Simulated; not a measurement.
# MnAs2O6: a trial structure relaxed

Aim: relax MnAs2O6 from this start, structure listed in a database for this formula (P-31m, No. 162), and see where it ends.

Program: an electronic-structure code. Level of theory: DFT PBEsol, scalar-relativistic, plane waves, PAW. These are calculated values, not measurements.

1 further run of the same task is left out (it didn't finish).

### Step 1. Starting point

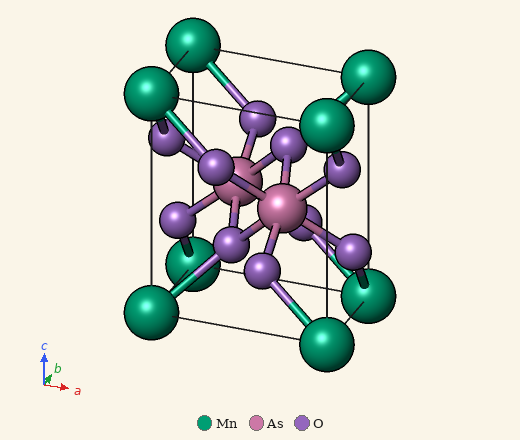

The starting structure, seen slightly off an axis (manganese teal, arsenic pink, oxygen purple). Atoms on the faces are drawn again on the opposite ones.

Structure file:

```
CELL_PARAMETERS angstrom
4.81297 0.00000 0.00000
-2.40649 4.16816 0.00000
0.00000 0.00000 4.68151
ATOMIC_POSITIONS crystal
Mn 0.00000 0.00000 0.00000
As 0.66667 0.33333 0.50000
As 0.33333 0.66667 0.50000
O 0.00000 0.36805 0.71753
O 0.63195 0.63195 0.71753
O 0.36805 0.00000 0.71753
O 0.36805 0.36805 0.28247
O 0.63195 0.00000 0.28247
O 0.00000 0.63195 0.28247
```

### Step 2. Probe: one point at the start

Contents of input.yaml:

```yaml
crystal:
  lattice:
    - [4.8129734001, 0.0, 0.0]
    - [-2.4064867001, 4.1681572322, 0.0]
    - [0.0, 0.0, 4.6815125652]
  atoms:
    - { symbol: Mn, position: [0.0, 0.0, 0.0], spin: 4.0 }
    - { symbol: As, position: [0.66666667, 0.33333333, 0.5] }
    - { symbol: As, position: [0.33333333, 0.66666667, 0.5] }
    - { symbol: O, position: [0.0, 0.36805473, 0.71753242] }
    - { symbol: O, position: [0.63194527, 0.63194527, 0.71753242] }
    - { symbol: O, position: [0.36805473, 0.0, 0.71753242] }
    - { symbol: O, position: [0.36805473, 0.36805473, 0.28246757] }
    - { symbol: O, position: [0.63194527, 0.0, 0.28246757] }
    - { symbol: O, position: [0.0, 0.63194527, 0.28246757] }
basis:
  ecutwfc: 420
kpoints:
  mp_grid: { grid: [6, 6, 4] }
hamiltonian:
  xc: pbesol
scf:
  occupations: { method: gaussian, width: 0.1 }
  lower_state_search: "off"
output:
  forces: true
  stress: true
  eigenvalues: true
  populations: true
magnetization:
  spin_polarized: true
```

The run is started by

```console
> dft run input.yaml --threads 1 --pin off --max-ram 2560MiB --backend cpu --events-out ev --progress --plain --runs-dir out
```

Standard output, cut to the lines that bear on the results:

```text
[...]
SCF converged after 13 iterations
Magnetization: 5.0000 μB (43.0000 up, 38.0000 down)
Absolute magnetization: 5.0035 μB (∫|ρ↑−ρ↓|, with the PAW one-centre terms)
Spin contamination: 0.0051 ħ² per cell (⟨S²⟩ above its minimum at these occupations)
[...]
Free energy (F): -16856.532375 eV
[...]
E sigma→0 (E₀):  -16856.532375 eV
Fermi energy:    11.017169 eV
[...]
--- Forces (eV/Å), atoms counted from 1 ---
  atom   1  Mn    -0.00000000     0.00000000     0.00000000
  atom   2  As    -0.00000000     0.00000000     0.00000000
  atom   3  As     0.00000000    -0.00000000    -0.00000000
  atom   4  O      0.09773013    -0.16927355     0.30913570
  atom   5  O      0.09773013     0.16927355     0.30913570
  atom   6  O     -0.19546026    -0.00000000     0.30913570
  atom   7  O     -0.09773013    -0.16927355    -0.30913570
  atom   8  O      0.19546026     0.00000000    -0.30913570
[...]
--- Stress (GPa, compression-positive) ---
        1.564215       0.000000      -0.000000
        0.000000       1.564215       0.000000
       -0.000000       0.000000       1.710370
  P = ⅓ Tr σ = 1.6129 GPa (16.129 kbar)
--- Band table (eV; the first three rows and the last of 48) ---
[...]
--- Löwdin populations: 9 sites ---
  site symbol       q [e]    m [muB]
     0     Mn     13.6664     4.6777
     1     As     13.1556     0.0171
     2     As     13.1556     0.0171
     3      O      6.7470     0.0437
     4      O      6.7470     0.0437
     5      O      6.7470     0.0437
     6      O      6.7470     0.0437
     7      O      6.7470     0.0437
     8      O      6.7470     0.0437
  spilling = 0.006673 (of n_electrons = 81.000000)
```

It took 32 s on 1 thread of Arm Neoverse V1, shared host; peak memory 0.47 GiB.

Per atom:

```csv
atom,moment in the atom's sphere (μB),Löwdin electrons
Mn1,4.21,13.67
As2,0.01,13.16
As3,0.01,13.16
O4,0.03,6.75
O5,0.03,6.75
O6,0.03,6.75
O7,0.03,6.75
O8,0.03,6.75
O9,0.03,6.75
```

The Löwdin counts miss 0.54 of the 81 electrons, which the atomic orbitals do not span, so they are no charges.

From the probe: pressure 1.6 GPa, largest force 0.37 eV/Å, gap on this mesh 0.77 eV. By this gap the next run takes a mesh of 6×6×6 and a smearing of 0.02 eV.

### Step 3. The relaxation

Edit input.yaml of step 2 so:

```diff
@@ -6,3 +6,3 @@
   atoms:
-    - { symbol: Mn, position: [0.0, 0.0, 0.0], spin: 4.0 }
+    - { symbol: Mn, position: [0.0, 0.0, 0.0], spin: 4.63 }
     - { symbol: As, position: [0.66666667, 0.33333333, 0.5] }
@@ -18,3 +18,3 @@
 kpoints:
-  mp_grid: { grid: [6, 6, 4] }
+  mp_grid: { grid: [6, 6, 6] }
 hamiltonian:
@@ -22,4 +22,3 @@
 scf:
-  occupations: { method: gaussian, width: 0.1 }
-  lower_state_search: "off"
+  occupations: { method: gaussian, width: 0.02 }
 output:
@@ -31 +30,6 @@
   spin_polarized: true
+relax:
+  adjacent_minimum: "off"
+  f_tol: 0.01
+  max_steps: 80
+  cell: { stress_tol: 0.05 }
```

The run is started by

```console
> dft run input.yaml --threads 1 --pin off --max-ram 2560MiB --backend cpu --events-out ev --progress --plain --runs-dir out
```

Standard output:

```text
Warning: RAYON_NUM_THREADS=1 ignored (pool sized by the plan → 1); use --threads N
Engine: dft, aarch64-unknown-linux-gnu
Pseudopotentials: kind: paw
Pseudopotential: Mn, paw, valence charge 15, recommended cutoff 420 eV (normal), Mn.paw
Pseudopotential: As, paw, valence charge 15, recommended cutoff 420 eV (normal), As.paw
Pseudopotential: O, paw, valence charge 6, recommended cutoff 420 eV (normal), O.paw
Functional definition: PBEsol
  exchange = pbesol_x
  correlation = pbesol_c
Crystal: 9 atoms, lattice volume = 93.917 Å³
Basis set: ecut = 420 eV, 1803 PW (Γ), exchange–correlation on 72×72×64 points (8 copies of the dense FFT grid, shifted against one another)
Bands: 52, of which v1, the nominal top of the filled ones, is band 41 counted from 1 (40 counted from 0)
Symmetry: 12 space group operations
Space group: P-31m (ITA 162), of the structure as read, at distance tolerance 4.5e-5 Å
Magnetic group: BNS 162.73 (UNI 1303), of the structure as read, at distance tolerance 4.5e-5 Å
k-points: 34 of 216
Non-local potential: Mn, projectors of the file, l = 0: 3, l = 1: 2, l = 2: 3, l = 3: 1
Non-local potential: As, projectors of the file, l = 0: 2, l = 1: 2, l = 2: 3, l = 3: 1
Non-local potential: O, projectors of the file, l = 0: 2, l = 1: 2, l = 2: 1
PAW form: soft (Blöchl's): semilocal exchange-correlation on the pseudo side does not see the compensation charge
PAW frozen core: Mn, regenerated for the run's functional, and the local potential with it (the file was generated under x = pbe(κ = 0.804, μ = 0.2195149727645171), c = pbe(β = 0.06672455060314922))
PAW frozen core: As, regenerated for the run's functional, and the local potential with it (the file was generated under x = pbe(κ = 0.804, μ = 0.2195149727645171), c = pbe(β = 0.06672455060314922))
PAW frozen core: O, regenerated for the run's functional, and the local potential with it (the file was generated under x = pbe(κ = 0.804, μ = 0.2195149727645171), c = pbe(β = 0.06672455060314922))
PAW one-centre angular grid: Mn, 590 points (default); XC on 64 Gauss nodes
PAW one-centre angular grid: As, 590 points (default); XC on 64 Gauss nodes
PAW one-centre angular grid: O, 110 points (default); XC on 64 Gauss nodes
Initial density: superposition of atomic densities (chi_scale 0.1, normalization cell, long waves kept (reshape's long-wave potential 0.05 eV rms))
Starting moments: Σ|m| = 4.63 μB on 1 of 9 sites
Initial wavefunctions: pseudopotential atomic-orbital guess
Functional: x = pbesol(κ = 0.804, μ = 0.12345679012345678), c = pbesol(β = 0.046)
SCF iter   1: F=—  HF=-16860.487089 eV  |F-HF|=—  |Δ(HF+E_count)|=         —  Δρ=8.81e-2 (↑8.81e-2 ↓6.02e-2)  dr2=2.05e1  dr2_m=3.23e-1  M=5.000 μB ∫|m|=5.000 μB  β_m=0.30  ethr=3.10e-3  ⟨swp⟩=6.2  Hψ=12307  notcnv=0  defer=2
Mixer restart at iter 1: flushing history
preconditioner: auto → Resta (q_TF=auto, 2.662 Å⁻¹)  ε∞=4.9  [insulator: Δε(μ)=0.700 eV  Ē_g=14.091 eV  σ=0.020 eV  W_gap=1.00  n_scr=26 (ndim 8)  ℏωp=27.9 eV  f_vac=0.012  D(μ)=0.00/eV (n_scr^D=0)  ε∞_Penn≈4.9]
spin=Collinear: Resta preconditioning applied to the charge; magnetization (m = ρ↑ − ρ↓) channel mixes plain (no charge-response kernel on spin).
SCF iter   2: F=—  HF=-16857.702982 eV  |F-HF|=—  |Δ(HF+E_count)|=    2.78e0  Δρ=4.50e-2 (↑4.50e-2 ↓2.93e-2)  dr2=5.04e0  dr2_m=1.47e-1  M=5.000 μB ∫|m|=5.001 μB  β_m=0.41  ethr=3.10e-3  ⟨swp⟩=3.0  Hψ=7505  notcnv=0  defer=395
SCF iter   3: F=—  HF=-16856.669051 eV  |F-HF|=—  |Δ(HF+E_count)|=    1.03e0  Δρ=1.50e-2 (↑1.50e-2 ↓1.41e-2)  dr2=6.62e-1  dr2_m=6.45e-3  M=5.000 μB ∫|m|=5.003 μB  β_m=0.54  ethr=3.10e-3  ⟨swp⟩=3.0  Hψ=6181  notcnv=0  defer=361
SCF iter   4: F=—  HF=-16856.505353 eV  |F-HF|=—  |Δ(HF+E_count)|=   1.64e-1  Δρ=5.27e-3 (↑5.27e-3 ↓4.52e-3)  dr2=5.32e-2  dr2_m=1.20e-3  M=5.000 μB ∫|m|=5.007 μB  β_m=0.63  ethr=8.18e-4  ⟨swp⟩=2.8  Hψ=4892  notcnv=0  defer=343
SCF iter   5: F=—  HF=-16856.527423 eV  |F-HF|=—  |Δ(HF+E_count)|=         —  Δρ=2.22e-3 (↑2.06e-3 ↓2.22e-3)  dr2=1.25e-2  dr2_m=3.63e-4  M=5.000 μB ∫|m|=5.007 μB  β_m=0.63  ethr=6.56e-5  ⟨swp⟩=3.1  Hψ=6417  notcnv=0  defer=342
Mixer restart at iter 5: flushing history
SCF iter   6: F=—  HF=-16856.531277 eV  |F-HF|=—  |Δ(HF+E_count)|=   3.85e-3  Δρ=1.03e-3 (↑7.15e-4 ↓1.03e-3)  dr2=1.91e-3  dr2_m=3.10e-4  M=5.000 μB ∫|m|=5.006 μB  β_m=0.79  ethr=1.54e-5  ⟨swp⟩=2.2  Hψ=6647  notcnv=0  defer=342
SCF iter   7: F=—  HF=-16856.532356 eV  |F-HF|=—  |Δ(HF+E_count)|=   1.08e-3  Δρ=5.97e-4 (↑5.97e-4 ↓3.67e-4)  dr2=7.05e-4  dr2_m=1.99e-5  M=5.000 μB ∫|m|=5.006 μB  β_m=0.72  ethr=2.35e-6  ⟨swp⟩=2.0  Hψ=6615  notcnv=0  defer=342
SCF iter   8: F=—  HF=-16856.532345 eV  |F-HF|=—  |Δ(HF+E_count)|=   1.08e-5  Δρ=1.61e-4 (↑1.61e-4 ↓1.13e-4)  dr2=6.62e-5  dr2_m=1.49e-6  M=5.000 μB ∫|m|=5.006 μB  β_m=0.86  ethr=8.70e-7  ⟨swp⟩=2.0  Hψ=6591  notcnv=0  defer=342
SCF iter   9: F=—  HF=-16856.532420 eV  |F-HF|=—  |Δ(HF+E_count)|=   7.50e-5  Δρ=8.18e-5 (↑8.18e-5 ↓4.08e-5)  dr2=9.28e-6  dr2_m=6.80e-7  M=5.000 μB ∫|m|=5.006 μB  β_m=0.93  ethr=8.17e-8  ⟨swp⟩=2.0  Hψ=6440  notcnv=0  defer=342
SCF iter  10: F=—  HF=-16856.532424 eV  |F-HF|=—  |Δ(HF+E_count)|=   4.31e-6  Δρ=3.01e-5 (↑2.92e-5 ↓3.01e-5)  dr2=2.88e-6  dr2_m=3.45e-9  M=5.000 μB ∫|m|=5.006 μB  β_m=0.77  ethr=1.15e-8  ⟨swp⟩=2.0  Hψ=6222  notcnv=0  defer=342
SCF iter  11: F=—  HF=-16856.532424 eV  |F-HF|=—  |Δ(HF+E_count)|=   6.71e-7  Δρ=4.69e-6 (↑4.16e-6 ↓4.69e-6)  dr2=7.62e-8  dr2_m=2.09e-9  M=5.000 μB ∫|m|=5.006 μB  β_m=0.88  ethr=3.56e-9  ⟨swp⟩=2.0  Hψ=6023  notcnv=0  defer=342
SCF iter  12: F=-16856.532424 eV  HF=-16856.532424 eV  |F-HF|=1.09e-9  |Δ(HF+E_count)|=   1.10e-7  Δρ=8.81e-7 (↑8.81e-7 ↓8.53e-7)  dr2=2.47e-9  dr2_m=1.33e-10  M=5.000 μB ∫|m|=5.006 μB  ethr=9.41e-11  ⟨swp⟩=9.5  Hψ=15827  notcnv=0
SCF 1 converged in 12 iterations: F = -16856.532424 eV  dr2 = 2.47e-9
relax step   1: F+E_penalty+E_count = -16856.53242393 eV  Δ(F+E_penalty+E_count) = +0.000e0 eV  max|allowed force component| = 3.093e-1 eV/Å  Δτ_max = 0.0000 Å  P = +1.614 GPa  Ω = 93.917 Å³  (12 SCF iters, dr2 threshold 1.00e-7 eV, accepted)
[... from here on, the SCF cycles and remarks between the steps are left out ...]
relax step   2: F+E_penalty+E_count = -16856.54604634 eV  Δ(F+E_penalty+E_count) = -1.362e-2 eV  max|allowed force component| = 1.259e-1 eV/Å  Δτ_max = 0.0100 Å  P = +1.077 GPa  Ω = 93.648 Å³  energy of the carried Pulay correction = +1.383e-3 eV  (8 SCF iters, dr2 threshold 9.00e-7 eV, accepted)
relax step   3: F+E_penalty+E_count = -16856.54923408 eV  Δ(F+E_penalty+E_count) = -3.188e-3 eV  max|allowed force component| = 9.517e-3 eV/Å  Δτ_max = 0.0067 Å  P = -0.146 GPa  Ω = 93.870 Å³  energy of the carried Pulay correction = +2.410e-4 eV  (6 SCF iters, dr2 threshold 9.00e-7 eV, accepted)
relax step   4: F+E_penalty+E_count = -16856.54985599 eV  Δ(F+E_penalty+E_count) = -6.219e-4 eV  max|allowed force component| = 3.021e-3 eV/Å  Δτ_max = 0.0010 Å  P = +0.009 GPa  Ω = 93.763 Å³  energy of the carried Pulay correction = +7.928e-4 eV  (6 SCF iters, dr2 threshold 5.99e-8 eV, accepted)
relax step   5: F+E_penalty+E_count = -16856.54902314 eV  Δ(F+E_penalty+E_count) = +8.328e-4 eV  max|allowed force component| = 2.824e-3 eV/Å  Δτ_max = 0.0000 Å  P = -0.003 GPa  Ω = 93.763 Å³  stress off target by 5.51e-2 GPa  SCF on the basis re-selected at this cell (its energy is not comparable with the rows above)  (5 SCF iters)
relax step   6: F+E_penalty+E_count = -16856.54908070 eV  Δ(F+E_penalty+E_count) = -5.756e-5 eV  max|allowed force component| = 3.635e-4 eV/Å  Δτ_max = 0.0001 Å  P = +0.002 GPa  Ω = 93.753 Å³  energy of the carried Pulay correction = +5.270e-5 eV  (4 SCF iters, dr2 threshold 7.60e-9 eV, accepted)
relax step   7: F+E_penalty+E_count = -16856.54909061 eV  Δ(F+E_penalty+E_count) = -9.908e-6 eV  max|allowed force component| = 3.896e-4 eV/Å  Δτ_max = 0.0000 Å  P = +0.001 GPa  Ω = 93.753 Å³  stress off target by 1.06e-2 GPa  SCF on the basis re-selected at this cell (its energy is not comparable with the rows above)  (5 SCF iters)
basis re-selected at this cell: Δ(F+E_penalty+E_count) = -9.908e-6 eV, ΔP = -0.000 GPa vs the last step (what re-selecting the basis moved, of the pressure what is left beyond the Pulay correction that the steps carried, after the strain that the cell walked since its last selection, with what the two solves' SCF thresholds leave and, on support functions, any second-order correction that the steps lacked; it is no measure of the basis error at this ecutwfc). This SCF's stress stands 1.06e-2 GPa from its target on what of the cell is left free (relax.cell.stress_tol is 5.00e-2 GPa) and its largest allowed force component is 3.90e-4 eV/Å (relax.f_tol is 1.00e-2 eV/Å): within both
SCF converged after 5 iterations
Magnetization: 5.0000 μB (43.0000 up, 38.0000 down)
Absolute magnetization: 5.0035 μB (∫|ρ↑−ρ↓|, with the PAW one-centre terms)
Spin contamination: 0.0051 ħ² per cell (⟨S²⟩ above its minimum at these occupations)
Per-site moments (μB) at R_I (Å): [(4.179127513476751, 0.9050447551013147), (0.012650395258287293, 0.7614586791006244), (0.012650395258287284, 0.7614586791006244), (0.033380703890450496, 0.7614586791006248), (0.033380703890450544, 0.7614586791006248), (0.033380703890450274, 0.7614586791006247), (0.033380703890450406, 0.7614586791006244), (0.033380703890450274, 0.7614586791006244), (0.03338070389045039, 0.7614586791006244)]
Free energy (F): -16856.549091 eV
Harris-Foulkes:  -16856.549091 eV  (|F-HF|=7.28e-12)
Internal energy: -16856.549091 eV  (E = F + TS)
E sigma→0 (E₀):  -16856.549091 eV
Fermi energy:    11.029478 eV
--- Per-component energies (eV) ---
  E_band       = -785.332068
  E_kinetic    = 1559.600232
  E_local      = -7750.272688  (includes V_loc(G=0)·N_el)
  E_nonlocal   = -774.450018
  E_hartree    = 3563.439586
  E_xc         = -701.259067
  E_vxc        = -857.494284  (∫ρ·V_xc dr)
  E_paw        = -5795.714657  (= ΣΔE_a)
  E_vpaw       = -89.609035  (= ΣTr[D̂ρ^β])
  E_aug_tail   = 0.014629  (compensation charges beyond the density's cutoff)
  E_ewald      = -6960.221342
  E_core_change = 2.314235  (= ΣΔE_core)
  E_smearing   = -0.000000  (= −TS)
  E_closure    = 0.000000  (closes the sum)
  Σ components = -16856.549091   (vs F -16856.549091, Δ=0.00e0)
--- Forces (eV/Å), atoms counted from 1 ---
  atom   1  Mn     0.00000000    -0.00000000     0.00000000
  atom   2  As     0.00000000     0.00000000     0.00000000
  atom   3  As    -0.00000000    -0.00000000    -0.00000000
  atom   4  O      0.00014529    -0.00025165     0.00038957
  atom   5  O      0.00014529     0.00025165     0.00038957
  atom   6  O     -0.00029058    -0.00000000     0.00038957
  atom   7  O     -0.00014529    -0.00025165    -0.00038957
  atom   8  O      0.00029058     0.00000000    -0.00038957
  atom   9  O     -0.00014529     0.00025165    -0.00038957
  max |Σ_I F_I| component: 5.75e-18 eV/Å
--- Stress (GPa, compression-positive) ---
       -0.003234      -0.000000       0.000000
       -0.000000      -0.003234       0.000000
        0.000000       0.000000       0.010641
  P = ⅓ Tr σ = 0.0014 GPa (0.014 kbar)
--- Band table (eV; the first three rows and the last of 68) ---
  k-point 0 ↑: bands = ["-69.9452", "-38.8496", "-38.8496", "-38.7853", "-27.3497", "-27.3497", "-27.3354", "-27.3354", "-27.2872", "-27.2737", "-27.2737", "-27.2644", "-27.2644", "-27.2514", "-12.5679", "-9.2151", "-9.2151", "-9.0949", "-7.9528", "-7.9528", "-3.0062", "0.5474", "2.3826", "2.5407", "2.5407", "3.6114", "3.6114", "5.3653", "6.0021", "6.0021", "6.0992", "6.6638", "6.6638", "7.5000", "7.5000", "7.8533", "7.8533", "8.2205", "9.2492", "9.2492", "9.2516", "10.0762", "10.0762", "11.3065", "13.4764", "15.8777", "17.6221", "18.7605", "18.7605", "19.5722", "19.5722", "20.9467"]
[... 3 lines left out ...]
--- Relaxed structure (5 steps of the walk, 5 accepted, 2 SCFs on fresh bases) ---
  F+E_penalty+E_count = -16856.54909061 eV   max|allowed force component| = 3.896e-4 eV/Å   (the final SCF, on the basis selected at the relaxed cell)
  cell:  # Å, volume = 93.7533 Å³
    - [4.823277375359767, 2.8929281379485296e-11, 3.438947199399127e-19]
    - [-2.411638687704937, 4.1770807365458245, -1.7194735997138411e-18]
    - [3.345016310553991e-19, -1.7381214605677033e-18, 4.653412494112259]
  atoms:
    - { symbol: Mn, position: [-2.2193530124332946e-20, -2.6553454106516543e-20, 3.7010007677463e-17] }
    - { symbol: As, position: [0.6666666666666665, 0.3333333333333333, 0.49999999999999994] }
    - { symbol: As, position: [0.33333333333333326, 0.6666666666666666, 0.49999999999999994] }
    - { symbol: O, position: [-5.541120271712664e-17, 0.3664102154547593, 0.7205935071184982] }
    - { symbol: O, position: [0.6335897845452405, 0.6335897845452406, 0.7205935071184982] }
    - { symbol: O, position: [0.3664102154547594, 3.7060224564136664e-19, 0.7205935071184982] }
    - { symbol: O, position: [0.36641021545475927, 0.3664102154547593, 0.2794064928815018] }
    - { symbol: O, position: [0.6335897845452404, -4.2370915185585906e-19, 0.2794064928815018] }
    - { symbol: O, position: [-1.1098354793097153e-16, 0.6335897845452405, 0.2794064928815018] }
--- Löwdin populations: 9 sites ---
  site symbol       q [e]    m [muB]
     0     Mn     13.6693     4.6570
     1     As     13.1727     0.0205
     2     As     13.1727     0.0205
     3      O      6.7419     0.0459
     4      O      6.7419     0.0459
     5      O      6.7419     0.0459
     6      O      6.7419     0.0459
     7      O      6.7419     0.0459
     8      O      6.7419     0.0459
  spilling = 0.006589 (of n_electrons = 81.000000)
```

It took 3.1 min on 1 thread of Arm Neoverse V1, shared host; peak memory 0.56 GiB.

Relaxation path:

```csv
step,energy from step 1 (eV/cell),largest force component (eV/Å),pressure (GPa),volume (Å³)
1,0.0000,0.3093,1.61,93.92
2,-0.0136,0.1259,1.08,93.65
3,-0.0168,0.0095,-0.15,93.87
4,-0.0174,0.0030,0.01,93.76
5,-0.0166,0.0028,0.00,93.76
6,-0.0167,0.0004,0.00,93.75
7,-0.0167,0.0004,0.00,93.75
```

Step 1 is the start. Steps 5, 7 each repeat the geometry before them on a plane-wave basis chosen anew, so the energy can jump there without any move.

|  | before | after | change |
| --- | --- | --- | --- |
| a (Å) | 4.813 | 4.823 | +0.2 % |
| b (Å) | 4.813 | 4.823 | +0.2 % |
| c (Å) | 4.682 | 4.653 | -0.6 % |
| volume (Å³/atom) | 10.44 | 10.42 | -0.2 % |
| shortest distance (Å) | 1.836 | 1.846 | +0.5 % |
| space group (0.01 Å) | P-31m | P-31m | same |

The run keeps the 12 symmetry operations of the start, so it could not have lowered the symmetry.

By site:

```csv
atom,moment in the atom's sphere (μB),Löwdin electrons
Mn1,4.18,13.67
As2,0.01,13.17
As3,0.01,13.17
O4,0.03,6.74
O5,0.03,6.74
O6,0.03,6.74
O7,0.03,6.74
O8,0.03,6.74
O9,0.03,6.74
```

The Löwdin counts miss 0.53 of the 81 electrons, which the atomic orbitals do not span, so they are no charges.

(Part 1 of 2 ends here.)
